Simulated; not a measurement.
## Pd⁸⁺: atomic calculation

The palladium ion Pd⁸⁺ in the configuration [Ar] 3d9 4s2 4p6 4d3 (high spin). Computed at this level: scalar-relativistic Kohn-Sham, LDA (Slater exchange, Perdew-Wang correlation), spin-polarised, spherical densities, finite nucleus (the in-house radial solver).

### Input
```
Z 46
configuration [Ar] 3d9 4s2 4p6 4d3
relativity scalar-relativistic
functional lda,pw
spin polarised
nucleus finite rms 4.5318 fm
c 137.035999084
```

Energies in input and log are in hartree, lengths in bohr (the nuclear radius in fm).

Hardware: 1 CPU thread, shared host.

### The program's output
```
1s      1   1.0000        -893.60909037
2s      1   1.0000        -136.35216344
2p      1   3.0000        -123.02657991
3s      1   1.0000         -29.63134762
3p      1   3.0000         -25.25713378
3d      1   5.0000         -18.36589635
4s      1   1.0000          -8.44063149
4p      1   3.0000          -7.07344333
4d      1   3.0000          -5.00520478
1s      2   1.0000        -893.60629613
2s      2   1.0000        -136.24726266
2p      2   3.0000        -122.94436627
3s      2   1.0000         -29.52433104
3p      2   3.0000         -25.14788201
3d      2   4.0000         -18.23757961
4s      2   1.0000          -8.30686959
4p      2   3.0000          -6.94037040
4d      2   0.0000          -4.87636793
Etot -5010.374469833959
Ekin 5197.144397762555
Encl -11881.813120022378
Eh 1806.9958156026314
Exc -132.70156317676734
err 3.4371254714401705e-10
it 15
```

### Orbitals

```csv
orbital,occupation,energy (eV),⟨r⟩ (bohr),outer maximum (bohr)
1s up,1,−24316.3,0.03189,0.0207
1s down,1,−24316.3,0.03189,0.0207
2s up,1,−3710.3,0.1385,0.117
2s down,1,−3707.5,0.1384,0.117
2p up,3,−3347.7,0.1207,0.0934
2p down,3,−3345.5,0.1206,0.0934
3s up,1,−806.310,0.3766,0.340
3s down,1,−803.398,0.3768,0.341
3p up,3,−687.282,0.3749,0.333
3p down,3,−684.309,0.3750,0.333
3d up,5,−499.761,0.3509,0.279
3d down,4,−496.270,0.3512,0.279
4s up,1,−229.681,0.8859,0.821
4s down,1,−226.041,0.8863,0.821
4p up,3,−192.478,0.9414,0.864
4p down,3,−188.857,0.9428,0.863
4d up,3,−136.199,1.060,0.944
4d down,0,−132.693,1.065,0.945
```

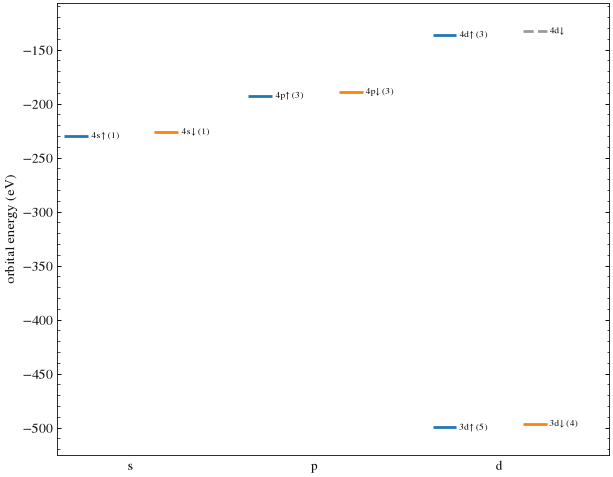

Figure 1. The outer levels are drawn by angular momentum (occupations in brackets, up spins at the left of each column and down spins at the right, empty levels dashed). The highest occupied level is 4d up at −136.2 eV. The highest 5 occupied levels, from the top down, are 4d up (−136.2 eV), 4p down (−188.9 eV), 4p up (−192.5 eV), 4s down (−226.0 eV), 4s up (−229.7 eV). The lowest empty level drawn is 4d down at −132.7 eV. The largest exchange splitting (down less up) among the shells drawn in both spins is that of 4s, 3.64 eV. The open 3d shell lies under a filled one.

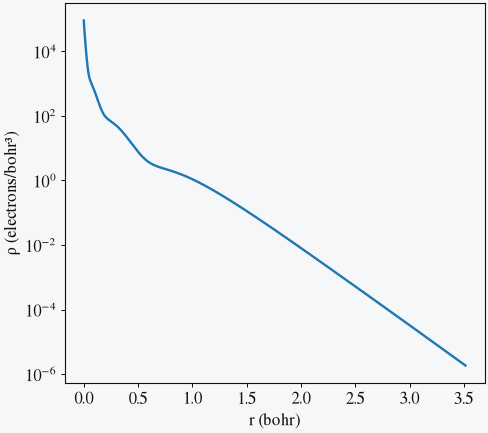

Figure 2. The electron density ρ(r) on a logarithmic scale. The density falls from 90000 electrons/bohr³ at the inner end (r = 0.0011 bohr) to 0.001 at r = 2.38 bohr, a common measure of the size of an atom or ion. The steps in the slope mark the shells; the radial density has its minima at 0.044, 0.19 and 0.67 bohr.

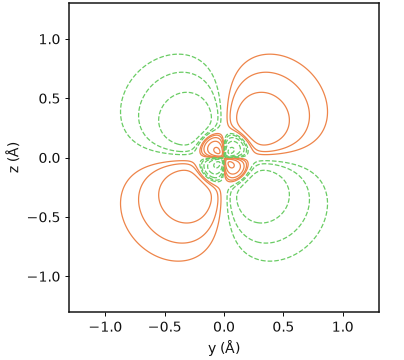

Figure 3. The 4d(yz) orbital of down spin. In the yz plane through the nucleus, contours of ψ are drawn, solid for positive and dashed for negative values, each about twice the one before. (1 bohr = 0.529 Å.) The radial function comes from the spherical calculation and is multiplied by a real spherical harmonic; the overall sign is chosen so that the largest lobe of P(r) is positive; at the scalar-relativistic level it is the large component. It has the nodal planes xy and xz and 1 radial node, at r = 0.431 bohr. The outermost maximum of P² lies at 0.945 bohr, ⟨r⟩ = 1.07 bohr, 90 % of the charge lies within 1.59 bohr, and the eigenvalue is −132.7 eV (the orbital is empty).

### Summary

```tsv
quantity	value
outcome	converged
total energy	−5010.3745 hartree
kinetic energy	5197.1444 hartree
electron–nucleus energy	−11881.8131 hartree
Hartree energy	1806.9958 hartree
exchange–correlation energy	−132.701563 hartree
radius at density 0.001 e/bohr³	2.38 bohr
SCF iterations	15
```

The run behind this needed 0.26 s of wall time on one thread (processor not recorded).
